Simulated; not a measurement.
# LiCuAuO2: what the fields show

The calculation's input:

```
crystal:
  lattice:
    - [1.6371994655, 0.9452375521, 6.418816]
    - [-1.6371994655, 0.9452375521, 6.418816]
    - [0.0, -1.8904751042, 6.418816]
  atoms:
    - { symbol: Au, position: [0.991794, 0.991794, 0.991794] }
    - { symbol: Cu, position: [0.515803, 0.515803, 0.515803] }
    - { symbol: O, position: [0.100922, 0.100922, 0.100922] }
    - { symbol: O, position: [0.884222, 0.884222, 0.884222] }
    - { symbol: Li, position: [0.757259, 0.757259, 0.757259] }
hamiltonian:
  xc: pbe
  pseudopotentials: { kind: paw_fr }
magnetization:
  noncollinear: true
  spin_orbit: true
kpoints:
  mp_grid: { grid: [9, 9, 9] }
  band_path:
    path:
      - [[0.0, 0.0, 0.0], [0.5, 0.0, 0.0], [0.5, 0.1811237546, -0.1811237546]]
      - [[0.8188762454, 0.5, 0.1811237546], [0.5, 0.5, 0.5], [0.0, 0.0, 0.0], [0.3405618773, 0.0, -0.3405618773]]
      - [[0.6594381227, 0.3405618773, 0.0], [0.5, 0.5, 0.0], [0.6594381227, 0.6594381227, 0.1811237546], [0.5, 0.5, 0.5]]
      - [[0.5, 0.0, 0.0], [0.8188762454, 0.3405618773, 0.3405618773]]
    npoints: 14
scf:
  occupations: { method: fermi_dirac, width: 0.05 }
  n_extra_bands: 12
output:
  forces: true
  stress: true
  eigenvalues: true
  fatbands: false
  write_density: true
  write_potential: true
  elf: true
  volumetric_format: npy
```

Launched as:

```sh
dft run input.yaml --threads 2 --pin off --max-ram 5632MiB --backend cpu --events-out ev --progress --plain --runs-dir out
```

Below, planes, directions and counts refer to the conventional cell (a = 3.27 Å, b = 3.27 Å, c = 19.26 Å, α = 90.00°, β = 90.00°, γ = 120.00°).

Space group R3m; a structure from a database of computed crystals, not necessarily the ambient phase; not relaxed (largest force 0.4 eV/Å).

Method: Kohn-Sham DFT of a periodic cell, PBE, spin-orbit coupling, built-in PAW.

In a PAW calculation such maps are meaningful between the atoms, not at the nuclei.

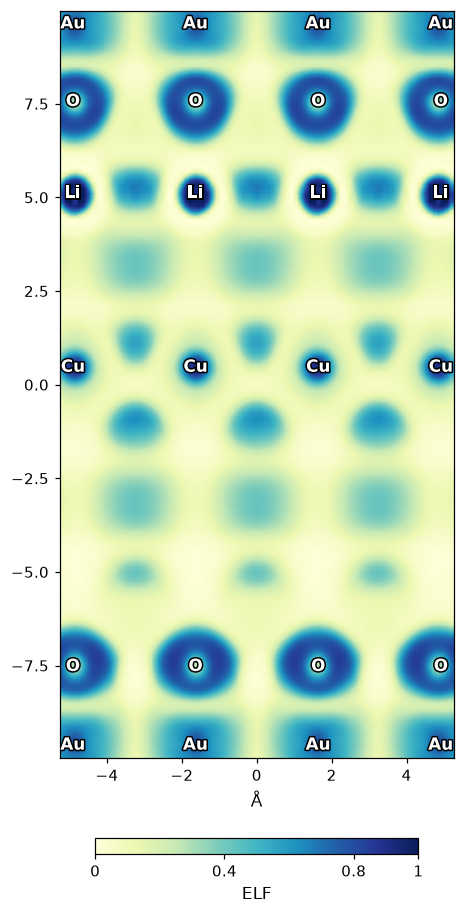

Figure 1. ELF on the (100) plane of the conventional cell.

Question: Describe what can be read from this map.

Answer:
- The section cuts through Au, Cu, O and Li sites.
- Atoms just off the plane (Au, 0.9 Å away, Cu, 0.9 Å away, O, 0.9 Å away and Li, 0.9 Å away) can leave unmarked features too.
- Au–O (2.07 Å): the ELF peaks at about 0.80 in the valence shell of O, 0.6 Å from its nucleus, and is about 0.20 at the midpoint.
- The features right at Au, Cu and Li lie inside the PAW spheres, where the map follows smoothed inner orbitals and isn't to be read closely.

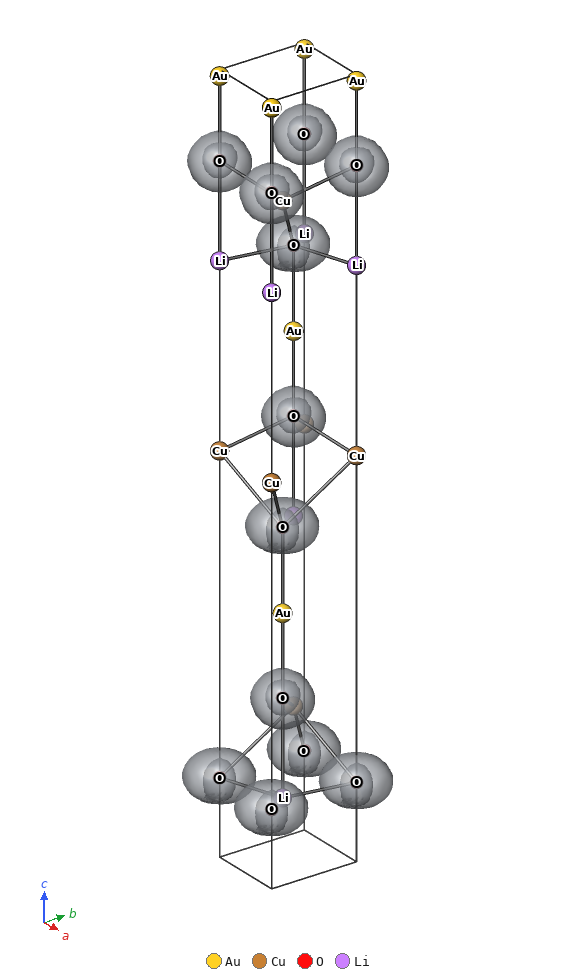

Figure 2. Isosurface of the electron localisation function at 0.75 (grey), seen slightly off an axis. Core shells and regions of very low density are left out. Sticks mark near contacts.

Question: Identify the bonds, lone pairs and shells in this picture.

Answer: At this value the surface marks out six regions wrapped around O (the valence shell of each), counted in one cell of 15 atoms. Any copies at cell faces, edges or corners count once. Profiles from the grid: Li–O (1.90 Å): the ELF peaks at about 0.85 in the valence shell of O, 0.7 Å from its nucleus, and is about 0.55 at the midpoint. Cu–O (2.01 Å): the ELF peaks at about 0.85 in the valence shell of O, 0.6 Å from its nucleus, and is about 0.20 at the midpoint: no localised pair shows between them.

Question: Does the calculation give a band gap?

Answer: It is metallic or semimetallic at this level of theory: no gap opens; semilocal functionals without U, or without the true magnetic order, often close the gap of such compounds.

The PBE band structure with spin-orbit coupling behind this (5 atoms in its input) took 2.5 min (wall time) on 2 threads of Arm Neoverse V1, with a peak memory of 1 GiB. The host was shared, so the time is rough. The program was a development build.
